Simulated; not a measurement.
**Phonon calculation, with input and output: Bi$_{2}$Te$_{3}$**

The run: phonon calculation of Bi$_{2}$Te$_{3}$ (R-3m, 5 atoms in the cell). Method and program: DFT, PBEsol, plane waves, PAW, no spin polarisation.

The structure derives from an entry of the Crystallography Open Database.

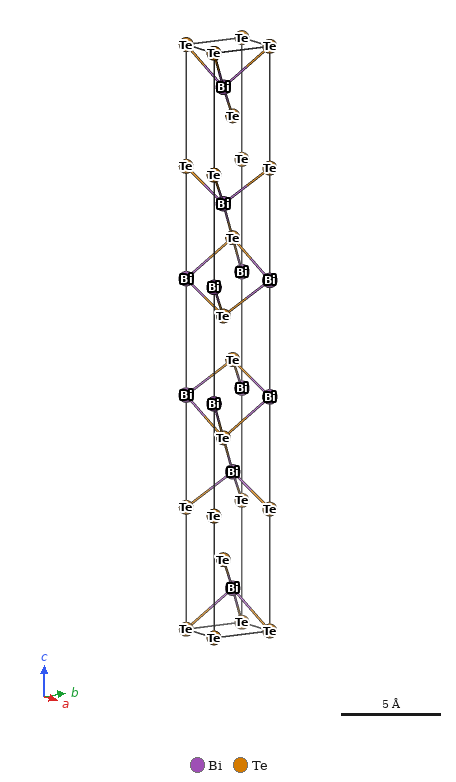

Fig. 1: The structure as given in the input (ball-and-stick view of the cell 3 times as large as that of the calculation, set on its symmetry axes, seen slightly off an axis). Near neighbours in the crystal (not all of them lie inside the picture): Bi has 6 Te at 3.05 to 3.21 Å; Te has 6 Bi at 3.21 Å; Te has 3 Bi at 3.05 Å.

## Input
```yaml
crystal:
  lattice:
    - [2.1690431886, 1.25229766882, 9.99263204327]
    - [-2.1690431886, 1.25229766882, 9.99263204327]
    - [0.0, -2.50459533765, 9.99263204327]
  atoms:
    - { symbol: Bi, position: [0.400401576891, 0.400401576891, 0.400401576891] }
    - { symbol: Bi, position: [0.599598423109, 0.599598423109, 0.599598423109] }
    - { symbol: Te, position: [0.0, 0.0, 0.0] }
    - { symbol: Te, position: [0.208405242365, 0.208405242365, 0.208405242365] }
    - { symbol: Te, position: [0.791594757635, 0.791594757635, 0.791594757635] }
kpoints:
  mp_grid: { grid: [8, 8, 8] }
scf:
  occupations: { method: fixed }
  eigensolver: { kind: davidson }
hamiltonian:
  xc: pbesol
  pseudopotentials: { kind: paw }
phonons:
  supercell: [1, 1, 1]
basis:
  ecutrho_ratio: 8
```

Run as:
```bash
dft run input.yaml --threads 2 --pin off --max-ram 6144MiB --backend cpu --events-out ev --progress --plain --runs-dir out
```

## Output
```
Engine: dft, x86_64-unknown-linux-gnu
Pseudopotentials: kind: paw
Pseudopotential: Bi, paw, valence charge 15, recommended cutoff 420 eV (normal), Bi.paw
Pseudopotential: Te, paw, valence charge 16, recommended cutoff 420 eV (normal), Te.paw
Functional definition: PBEsol
  exchange = pbesol_x
  correlation = pbesol_c
davidson cushion auto → on  (no smearing: the cushion is to keep the highest requested band from converging to the state above it; pin scf.eigensolver.cushion to override)
Crystal: 5 atoms, lattice volume = 162.857 Å³
Basis set: ecut = 420 eV, 3201 PW (Γ), exchange–correlation on 200×200×200 points (8 copies of the dense FFT grid, shifted against one another)
Bands: 47, of which v1, the nominal top of the filled ones, is band 39 counted from 1 (38 counted from 0)
Symmetry: 12 space group operations
k-points: 65 of 512
Non-local potential: Bi, projectors of the file, l = 0: 2, l = 1: 2, l = 2: 2, l = 3: 2
Non-local potential: Te, projectors of the file, l = 0: 2, l = 1: 2, l = 2: 2, l = 3: 2
PAW form: soft (Blöchl's): semilocal exchange-correlation on the pseudo side does not see the compensation charge
PAW frozen core: Bi, regenerated for the run's functional, and the local potential with it (the file was generated under x = pbe(κ = 0.804, μ = 0.2195149727645171), c = pbe(β = 0.06672455060314922))
PAW frozen core: Te, regenerated for the run's functional, and the local potential with it (the file was generated under x = pbe(κ = 0.804, μ = 0.2195149727645171), c = pbe(β = 0.06672455060314922))
PAW one-centre angular grid: Bi, 590 points (default); XC on 64 Gauss nodes
PAW one-centre angular grid: Te, 590 points (default); XC on 64 Gauss nodes
Initial density: superposition of atomic densities (neutral atoms: chi_scale 0, normalization atom), corrected by the library's trained network
Initial wavefunctions: pseudopotential atomic-orbital guess
Functional: x = pbesol(κ = 0.804, μ = 0.12345679012345678), c = pbesol(β = 0.046)
SCF iter   1: F=—  HF=-45189.639979 eV  |F-HF|=—  |Δ(HF+E_count)|=         —  Δρ=2.10e-3  dr2=9.49e-3  ethr=1.77e-3  ⟨swp⟩=11.1  Hψ=13239  notcnv=0
preconditioner: auto → Resta (q_TF=auto, 2.413 Å⁻¹)  ε∞=4.2  [insulator: Δε(μ)=0.192 eV  Ē_g=8.546 eV  n_scr=42 (ndim 8)  ℏωp=15.4 eV  f_vac=0.010  ε∞_Penn≈4.2]
SCF iter   2: F=—  HF=-45189.639823 eV  |F-HF|=—  |Δ(HF+E_count)|=   1.56e-4  Δρ=9.63e-4  dr2=1.70e-3  ethr=1.22e-5  ⟨swp⟩=5.2  Hψ=10329  notcnv=0  defer=18
SCF iter   3: F=—  HF=-45189.639725 eV  |F-HF|=—  |Δ(HF+E_count)|=   9.77e-5  Δρ=3.28e-4  dr2=4.68e-4  ethr=2.18e-6  ⟨swp⟩=3.2  Hψ=7645  notcnv=0  defer=6
SCF iter   4: F=—  HF=-45189.639695 eV  |F-HF|=—  |Δ(HF+E_count)|=   3.04e-5  Δρ=1.56e-4  dr2=6.36e-5  ethr=6.00e-7  ⟨swp⟩=3.1  Hψ=7058  notcnv=0  defer=1
iter 5 solved again at ethr=3.96e-9 eV; its pass at ethr=8.16e-8 eV (dr2=3.09e-6 eV) is discarded
SCF iter   5: F=—  HF=-45189.639733 eV  |F-HF|=—  |Δ(HF+E_count)|=   3.85e-5  Δρ=4.11e-5  dr2=3.02e-6  ethr=3.96e-9  ⟨swp⟩=4.6  Hψ=16427  notcnv=2  reapply=1
SCF iter   6: F=—  HF=-45189.639756 eV  |F-HF|=—  |Δ(HF+E_count)|=   2.27e-5  Δρ=9.80e-6  dr2=2.98e-7  ethr=3.87e-9  ⟨swp⟩=3.8  Hψ=8212  notcnv=0
SCF iter   7: F=—  HF=-45189.639613 eV  |F-HF|=—  |Δ(HF+E_count)|=   1.43e-4  Δρ=3.29e-6  dr2=2.05e-8  ethr=3.81e-10  ⟨swp⟩=4.2  Hψ=8402  notcnv=0
SCF iter   8: F=—  HF=-45189.639613 eV  |F-HF|=—  |Δ(HF+E_count)|=   1.24e-8  Δρ=1.10e-6  dr2=2.09e-9  ethr=2.62e-11  ⟨swp⟩=4.0  Hψ=9111  notcnv=0  defer=1
SCF iter   9: F=—  HF=-45189.639613 eV  |F-HF|=—  |Δ(HF+E_count)|=  7.64e-10  Δρ=2.48e-7  dr2=1.90e-10  ethr=2.68e-12  ⟨swp⟩=3.7  Hψ=9377  notcnv=0
SCF iter  10: F=-45189.639613 eV  HF=-45189.639613 eV  |F-HF|=7.28e-12  |Δ(HF+E_count)|=  8.73e-11  Δρ=7.11e-8  dr2=1.30e-11  ethr=1.00e-12  ⟨swp⟩=3.0  Hψ=6933  notcnv=0
SCF 1 converged in 10 iterations: F = -45189.639613 eV  dr2 = 1.30e-11
  Residual-converged pass: ⟨swp⟩=4.0  Hψ=9425  notcnv=0  max |occ|·‖R‖ = 1.6e-7 eV (tolerance 1.7e-7 eV)  dr2=1.33e-11  dr2_onsite=1.27e-12  max |Δocc| = 0.0e0
  greatest PAW one-centre occupation: 0.998 electrons in one spin orbital (limit 2), on the Te atom at site 4 (counted from 0), in its partial waves of l = 2
Symmetry: 2 space group operations
k-points: 150 of 512 (time reversal used)
Initial density: handed on by an earlier stage of this run
Initial wavefunctions: those handed on with the density
iter 1 solved again at ethr=7.04e-7 eV; its pass at ethr=1.00e-1 eV (dr2=5.49e-4 eV) is discarded
SCF iter   1: F=—  HF=-45189.639603 eV  |F-HF|=—  |Δ(HF+E_count)|=         —  Δρ=3.88e-5  dr2=7.26e-6  ethr=7.04e-7  ⟨swp⟩=5.8  Hψ=34456  notcnv=0  defer=151
preconditioner: auto → Resta (q_TF=auto, 2.413 Å⁻¹)  ε∞=4.2  [insulator: Δε(μ)=0.198 eV  Ē_g=8.553 eV  n_scr=42 (ndim 8)  ℏωp=15.4 eV  f_vac=0.008  ε∞_Penn≈4.2]
iter 2 solved again at ethr=7.38e-10 eV; its pass at ethr=9.31e-9 eV (dr2=5.76e-7 eV) is discarded
SCF iter   2: F=—  HF=-45189.639602 eV  |F-HF|=—  |Δ(HF+E_count)|=   6.91e-7  Δρ=1.91e-5  dr2=5.75e-7  ethr=7.38e-10  ⟨swp⟩=3.7  Hψ=34994  notcnv=0  defer=98
SCF iter   3: F=—  HF=-45189.639602 eV  |F-HF|=—  |Δ(HF+E_count)|=   8.04e-8  Δρ=9.01e-6  dr2=1.39e-7  ethr=7.38e-10  ⟨swp⟩=2.5  Hψ=15669  notcnv=0  defer=38
SCF iter   4: F=—  HF=-45189.639602 eV  |F-HF|=—  |Δ(HF+E_count)|=   1.07e-8  Δρ=1.34e-6  dr2=3.50e-9  ethr=1.78e-10  ⟨swp⟩=3.4  Hψ=17855  notcnv=0  defer=15
SCF iter   5: F=—  HF=-45189.639602 eV  |F-HF|=—  |Δ(HF+E_count)|=  6.48e-10  Δρ=5.13e-7  dr2=3.89e-10  ethr=4.48e-12  ⟨swp⟩=4.1  Hψ=22917  notcnv=0  defer=3
SCF iter   6: F=—  HF=-45189.639602 eV  |F-HF|=—  |Δ(HF+E_count)|=  5.09e-11  Δρ=1.31e-7  dr2=4.86e-11  ethr=1.00e-12  ⟨swp⟩=3.2  Hψ=16293  notcnv=0  reapply=2
SCF iter   7: F=—  HF=-45189.639602 eV  |F-HF|=—  |Δ(HF+E_count)|=  2.18e-11  Δρ=5.27e-8  dr2=2.42e-11  ethr=1.00e-12  ⟨swp⟩=2.0  Hψ=15600  notcnv=0
SCF iter   8: F=-45189.639602 eV  HF=-45189.639602 eV  |F-HF|=0.00e0  |Δ(HF+E_count)|=  2.18e-11  Δρ=2.83e-8  dr2=3.66e-12  ethr=1.00e-12  ⟨swp⟩=2.0  Hψ=15600  notcnv=0
SCF 2 converged in 8 iterations: F = -45189.639602 eV  dr2 = 3.66e-12
  Residual-converged pass: ⟨swp⟩=5.0  Hψ=26556  notcnv=0  max |occ|·‖R‖ = 9.9e-9 eV (tolerance 1.0e-8 eV)  dr2=4.05e-12  dr2_onsite=1.21e-13  max |Δocc| = 0.0e0
  greatest PAW one-centre occupation: 0.998 electrons in one spin orbital (limit 2), on the Te atom at site 3 (counted from 0), in its partial waves of l = 2
iter 1 solved again at ethr=6.69e-7 eV; its pass at ethr=1.00e-1 eV (dr2=5.22e-4 eV) is discarded
SCF iter   1: F=—  HF=-45189.639599 eV  |F-HF|=—  |Δ(HF+E_count)|=         —  Δρ=3.94e-5  dr2=3.40e-6  ethr=6.69e-7  ⟨swp⟩=6.2  Hψ=43231  notcnv=0  defer=149
SCF iter   2: F=—  HF=-45189.639707 eV  |F-HF|=—  |Δ(HF+E_count)|=   1.07e-4  Δρ=2.12e-5  dr2=6.42e-7  ethr=4.37e-9  ⟨swp⟩=5.5  Hψ=20126  notcnv=0  defer=149
SCF iter   3: F=—  HF=-45189.639599 eV  |F-HF|=—  |Δ(HF+E_count)|=   1.08e-4  Δρ=6.20e-6  dr2=1.64e-7  ethr=8.23e-10  ⟨swp⟩=3.7  Hψ=16531  notcnv=0  defer=57
SCF iter   4: F=—  HF=-45189.639599 eV  |F-HF|=—  |Δ(HF+E_count)|=   1.26e-8  Δρ=1.90e-6  dr2=2.33e-8  ethr=2.11e-10  ⟨swp⟩=3.5  Hψ=16864  notcnv=0  defer=11
SCF iter   5: F=—  HF=-45189.639599 eV  |F-HF|=—  |Δ(HF+E_count)|=  1.24e-10  Δρ=1.08e-6  dr2=3.04e-9  ethr=2.99e-11  ⟨swp⟩=3.1  Hψ=17916  notcnv=0  defer=2
iter 6 solved again at ethr=1.00e-12 eV; its pass at ethr=3.90e-12 eV (dr2=2.20e-10 eV) is discarded
SCF iter   6: F=—  HF=-45189.639599 eV  |F-HF|=—  |Δ(HF+E_count)|=  1.60e-10  Δρ=3.57e-7  dr2=2.21e-10  ethr=1.00e-12  ⟨swp⟩=2.1  Hψ=34031  notcnv=0
SCF iter   7: F=—  HF=-45189.639599 eV  |F-HF|=—  |Δ(HF+E_count)|=  6.55e-11  Δρ=7.95e-8  dr2=1.70e-11  ethr=1.00e-12  ⟨swp⟩=2.9  Hψ=15753  notcnv=0
SCF iter   8: F=-45189.639599 eV  HF=-45189.639599 eV  |F-HF|=1.46e-11  |Δ(HF+E_count)|=  1.46e-11  Δρ=2.49e-8  dr2=1.08e-12  ethr=1.00e-12  ⟨swp⟩=2.0  Hψ=15600  notcnv=0
SCF 3 converged in 8 iterations: F = -45189.639599 eV  dr2 = 1.08e-12
  Residual-converged pass: ⟨swp⟩=5.0  Hψ=28014  notcnv=0  max |occ|·‖R‖ = 1.0e-8 eV (tolerance 1.0e-8 eV)  dr2=1.06e-12  dr2_onsite=2.28e-13  max |Δocc| = 0.0e0
iter 1 solved again at ethr=5.54e-11 eV; its pass at ethr=1.00e-1 eV (dr2=4.32e-8 eV) is discarded
SCF iter   1: F=—  HF=-45189.639599 eV  |F-HF|=—  |Δ(HF+E_count)|=         —  Δρ=4.11e-7  dr2=1.78e-10  ethr=5.54e-11  ⟨swp⟩=7.1  Hψ=41470  notcnv=0  defer=164
preconditioner: auto → Resta (q_TF=auto, 2.413 Å⁻¹)  ε∞=4.2  [insulator: Δε(μ)=0.198 eV  Ē_g=8.552 eV  n_scr=42 (ndim 8)  ℏωp=15.4 eV  f_vac=0.008  ε∞_Penn≈4.2]
SCF iter   2: F=—  HF=-45189.639599 eV  |F-HF|=—  |Δ(HF+E_count)|=  4.87e-10  Δρ=2.27e-7  dr2=5.52e-11  ethr=1.00e-12  ⟨swp⟩=14.0  Hψ=18915  notcnv=2  reapply=1
SCF iter   3: F=-45189.639599 eV  HF=-45189.639599 eV  |F-HF|=7.28e-12  |Δ(HF+E_count)|=    0.00e0  Δρ=3.84e-8  dr2=4.44e-12  ethr=1.00e-12  ⟨swp⟩=2.1  Hψ=15610  notcnv=0
SCF 4 converged in 3 iterations: F = -45189.639599 eV  dr2 = 4.44e-12
  Residual-converged pass: ⟨swp⟩=5.0  Hψ=27221  notcnv=0  reapply=1  max |occ|·‖R‖ = 9.5e-9 eV (tolerance 1.0e-8 eV)  dr2=4.37e-12  dr2_onsite=2.54e-13  max |Δocc| = 0.0e0
iter 1 solved again at ethr=4.30e-7 eV; its pass at ethr=1.00e-1 eV (dr2=3.35e-4 eV) is discarded
SCF iter   1: F=—  HF=-45189.639601 eV  |F-HF|=—  |Δ(HF+E_count)|=         —  Δρ=3.88e-5  dr2=1.14e-5  ethr=4.30e-7  ⟨swp⟩=7.0  Hψ=46297  notcnv=0  defer=148
preconditioner: auto → Resta (q_TF=auto, 2.413 Å⁻¹)  ε∞=4.2  [insulator: Δε(μ)=0.197 eV  Ē_g=8.553 eV  n_scr=42 (ndim 8)  ℏωp=15.4 eV  f_vac=0.008  ε∞_Penn≈4.2]
SCF iter   2: F=—  HF=-45189.639708 eV  |F-HF|=—  |Δ(HF+E_count)|=   1.07e-4  Δρ=2.33e-5  dr2=1.36e-6  ethr=1.46e-8  ⟨swp⟩=4.4  Hψ=17151  notcnv=0  defer=111
SCF iter   3: F=—  HF=-45189.639599 eV  |F-HF|=—  |Δ(HF+E_count)|=   1.09e-4  Δρ=1.22e-5  dr2=4.29e-7  ethr=1.74e-9  ⟨swp⟩=3.7  Hψ=16448  notcnv=0  defer=34
SCF iter   4: F=—  HF=-45189.639599 eV  |F-HF|=—  |Δ(HF+E_count)|=   3.24e-8  Δρ=3.89e-6  dr2=7.30e-8  ethr=5.49e-10  ⟨swp⟩=3.2  Hψ=17572  notcnv=0  defer=6
iter 5 solved again at ethr=5.50e-12 eV; its pass at ethr=9.36e-11 eV (dr2=4.29e-9 eV) is discarded
SCF iter   5: F=—  HF=-45189.639599 eV  |F-HF|=—  |Δ(HF+E_count)|=   2.78e-9  Δρ=1.40e-6  dr2=4.52e-9  ethr=5.50e-12  ⟨swp⟩=3.6  Hψ=34610  notcnv=0  defer=3
SCF iter   6: F=—  HF=-45189.639599 eV  |F-HF|=—  |Δ(HF+E_count)|=  8.37e-10  Δρ=4.36e-7  dr2=3.49e-10  ethr=5.50e-12  ⟨swp⟩=3.0  Hψ=16335  notcnv=0  defer=2
SCF iter   7: F=—  HF=-45189.639599 eV  |F-HF|=—  |Δ(HF+E_count)|=  1.60e-10  Δρ=1.12e-7  dr2=2.48e-11  ethr=1.00e-12  ⟨swp⟩=3.1  Hψ=16990  notcnv=0
SCF iter   8: F=-45189.639599 eV  HF=-45189.639599 eV  |F-HF|=7.28e-12  |Δ(HF+E_count)|=  1.46e-11  Δρ=3.64e-8  dr2=2.66e-12  ethr=1.00e-12  ⟨swp⟩=2.0  Hψ=15600  notcnv=0
SCF 5 converged in 8 iterations: F = -45189.639599 eV  dr2 = 2.66e-12
  Residual-converged pass: ⟨swp⟩=5.0  Hψ=29858  notcnv=0  max |occ|·‖R‖ = 8.6e-9 eV (tolerance 1.0e-8 eV)  dr2=2.73e-12  dr2_onsite=4.67e-13  max |Δocc| = 0.0e0
iter 1 solved again at ethr=2.98e-10 eV; its pass at ethr=1.00e-1 eV (dr2=2.33e-7 eV) is discarded
SCF iter   1: F=—  HF=-45189.639599 eV  |F-HF|=—  |Δ(HF+E_count)|=         —  Δρ=4.10e-7  dr2=2.47e-10  ethr=2.98e-10  ⟨swp⟩=7.0  Hψ=40626  notcnv=0  defer=151
preconditioner: auto → Resta (q_TF=auto, 2.413 Å⁻¹)  ε∞=4.2  [insulator: Δε(μ)=0.199 eV  Ē_g=8.552 eV  n_scr=42 (ndim 8)  ℏωp=15.4 eV  f_vac=0.008  ε∞_Penn≈4.2]
SCF iter   2: F=—  HF=-45189.639599 eV  |F-HF|=—  |Δ(HF+E_count)|=   4.91e-9  Δρ=2.40e-7  dr2=6.62e-11  ethr=1.00e-12  ⟨swp⟩=12.0  Hψ=22203  notcnv=0  reapply=9
SCF iter   3: F=—  HF=-45189.639599 eV  |F-HF|=—  |Δ(HF+E_count)|=  2.18e-11  Δρ=5.63e-8  dr2=1.68e-11  ethr=1.00e-12  ⟨swp⟩=2.0  Hψ=15606  notcnv=0
SCF iter   4: F=-45189.639599 eV  HF=-45189.639599 eV  |F-HF|=1.46e-11  |Δ(HF+E_count)|=  7.28e-12  Δρ=2.70e-8  dr2=4.00e-12  ethr=1.00e-12  ⟨swp⟩=2.0  Hψ=15600  notcnv=0
SCF 6 converged in 4 iterations: F = -45189.639599 eV  dr2 = 4.00e-12
  Residual-converged pass: ⟨swp⟩=5.0  Hψ=25104  notcnv=0  max |occ|·‖R‖ = 1.0e-8 eV (tolerance 1.0e-8 eV)  dr2=4.00e-12  dr2_onsite=7.89e-14  max |Δocc| = 0.0e0
SCF converged after 10 iterations
Free energy (F): -45189.639613 eV
Harris-Foulkes:  -45189.639613 eV  (|F-HF|=7.28e-12)
Internal energy: -45189.639613 eV  (E = F + TS)
E sigma→0 (E₀):  -45189.639613 eV
Fermi energy:    9.827148 eV
--- Per-component energies (eV) ---
  E_band       = -958.371425
  E_kinetic    = 1148.033380
  E_local      = -6688.471125  (includes V_loc(G=0)·N_el)
  E_nonlocal   = 202.754913
  E_hartree    = 3348.586696
  E_xc         = -672.829890
  E_vxc        = -603.351036  (∫ρ·V_xc dr)
  E_paw        = -34772.298802  (= ΣΔE_a)
  E_vpaw       = -1714.511087  (= ΣTr[D̂ρ^β])
  E_aug_tail   = 0.000115  (compensation charges beyond the density's cutoff)
  E_ewald      = -7756.718851
  E_core_change = 1.303950  (= ΣΔE_core)
  E_smearing   = -0.000000  (= −TS)
  E_closure    = -0.000000  (closes the sum)
  Σ components = -45189.639613   (vs F -45189.639613, Δ=0.00e0)
--- Forces (eV/Å), atoms counted from 1 ---
  atom   1  Bi     0.00000000     0.00000000    -0.00001446
  atom   2  Bi     0.00000000    -0.00000000     0.00001446
  atom   3  Te     0.00000000     0.00000000    -0.00000000
  atom   4  Te     0.00000000     0.00000000    -0.00007792
  atom   5  Te     0.00000000    -0.00000000     0.00007792
  max |Σ_I F_I| component: 1.15e-31 eV/Å
--- Band table (eV; the first three rows and the last of 65) ---
  k-point 0: bands = ["-26.9592", "-26.9592", "-26.9529", "-26.9497", "-26.9488", "-26.9488", "-26.9465", "-26.9465", "-26.9451", "-26.9451", "-26.8046", "-26.7992", "-26.7992", "-26.7684", "-26.7684", "-13.3727", "-13.3727", "-13.3705", "-13.3705", "-13.3605", "-13.3590", "-13.3559", "-13.3559", "-13.3542", "-13.3542", "-3.8331", "-3.0246", "-1.8845", "0.8531", "1.2730", "7.3699", "7.6353", "7.9716", "7.9716", "7.9719", "7.9719", "8.8818", "8.8818", "9.8271", "10.0252", "10.3508", "10.3508", "11.7734", "11.9362", "11.9362", "14.4682", "14.9250"]
  k-point 1: bands = ["-26.9592", "-26.9590", "-26.9526", "-26.9501", "-26.9488", "-26.9486", "-26.9465", "-26.9464", "-26.9451", "-26.9450", "-26.8045", "-26.7993", "-26.7992", "-26.7684", "-26.7682", "-13.3745", "-13.3720", "-13.3712", "-13.3689", "-13.3594", "-13.3580", "-13.3564", "-13.3555", "-13.3548", "-13.3536", "-3.6897", "-2.9042", "-1.7770", "0.7166", "1.1699", "6.5917", "6.7573", "7.4044", "7.5438", "8.1702", "8.3841", "8.5545", "8.8405", "9.0141", "10.9806", "11.0524", "11.1815", "11.6533", "11.7880", "12.2068", "14.0267", "14.5620"]
  k-point 2: bands = ["-26.9591", "-26.9583", "-26.9518", "-26.9510", "-26.9488", "-26.9480", "-26.9465", "-26.9461", "-26.9451", "-26.9450", "-26.8042", "-26.7994", "-26.7993", "-26.7684", "-26.7677", "-13.3793", "-13.3763", "-13.3686", "-13.3661", "-13.3600", "-13.3575", "-13.3550", "-13.3530", "-13.3527", "-13.3515", "-3.2671", "-2.5691", "-1.4803", "0.2229", "0.8507", "5.6415", "5.9949", "6.3945", "6.8998", "7.4420", "7.6323", "8.7502", "8.9087", "9.1648", "10.7983", "11.1958", "11.2218", "12.3378", "12.3584", "13.2441", "13.7771", "15.0817"]
  k-point 64: bands = ["-26.9592", "-26.9592", "-26.9529", "-26.9497", "-26.9488", "-26.9488", "-26.9465", "-26.9465", "-26.9451", "-26.9451", "-26.8046", "-26.7992", "-26.7992", "-26.7684", "-26.7684", "-13.3727", "-13.3727", "-13.3705", "-13.3705", "-13.3604", "-13.3591", "-13.3559", "-13.3559", "-13.3542", "-13.3542", "-3.6553", "-3.4100", "-1.2843", "-0.1806", "2.0292", "6.7871", "7.8308", "7.8308", "8.2068", "8.3237", "8.3237", "8.5291", "8.5291", "9.3235", "10.6686", "10.9199", "10.9199", "11.3902", "11.3902", "11.4900", "14.2692", "15.2209"]
--- Phonons: 5 displaced members + reference (amplitude 0.0025 Å, Σ member SCF iterations 31) ---
  symmetry images taken by strict's conditions (phonons.symmetry_images: auto; settled by no image being taken that strict refuses)
  ASR residual: 2.634e-4 → 0.000e0 eV/Å²; symmetrization residual: 1.283e-4 eV/Å²
  largest component of a force at the reference: 7.8e-5 eV/Å
  ASR residual per site (eV/Å²): 2.63e-4 2.63e-4 2.33e-4 1.93e-4 1.93e-4
  Γ frequencies (cm⁻¹): 0.00 0.00 0.00 43.48 43.48 66.38 73.96 73.96 101.26 101.26 105.74 113.82 113.82 130.52 142.36
  density of states and harmonic sums: on the 17×17×17 q-mesh, interpolated from the force constants of a 1×1×1 supercell (no non-analytic term)
  largest difference from the sums on the solved wave vectors: F 6.48e-1 eV, S 8.99e-4 and C_V 2.51e-4 eV/K
  zero-point energy: 0.077293 eV/cell   skipped modes (ω ≤ 0): 71, of them read as no rigid motion or as one in doubt: 68 (8.223e-2 modes/cell left out, lowest -23.55 cm⁻¹)   left out of the sums: 5.52e-3 of the cell's modes: C_V's classical limit lies that fraction below 3 k_B per atom; for a crystal, a wire or a layer, F and S can be off by more, and a phonons.interpolated_qmesh denser along its periods is the remedy for the sampling
```

## Key numbers

| quantity | value |
| --- | --- |
| outcome | converged |
| space group (tolerance 0.01 Å) | R-3m (166) |
| electrons treated | 78 |
| free energy | −45189.6396 eV |
| Fermi energy | 9.827 eV |
| gap on the k-point mesh | 0.20 eV |
| largest force (length of the vector) | under 0.001 eV/Å |
| hardware | 2 threads of Intel Xeon (Granite Rapids), 16 GiB of memory available, shared host |
| wall time | 2.9 min (CPU time 5.9 min) |
| peak memory | 1.8 GiB |

Settings chosen away from the usual ones: scf.eigensolver.kind = "davidson", basis.ecutrho_ratio = 8. Spin–orbit coupling is left out, which matters for Bi.
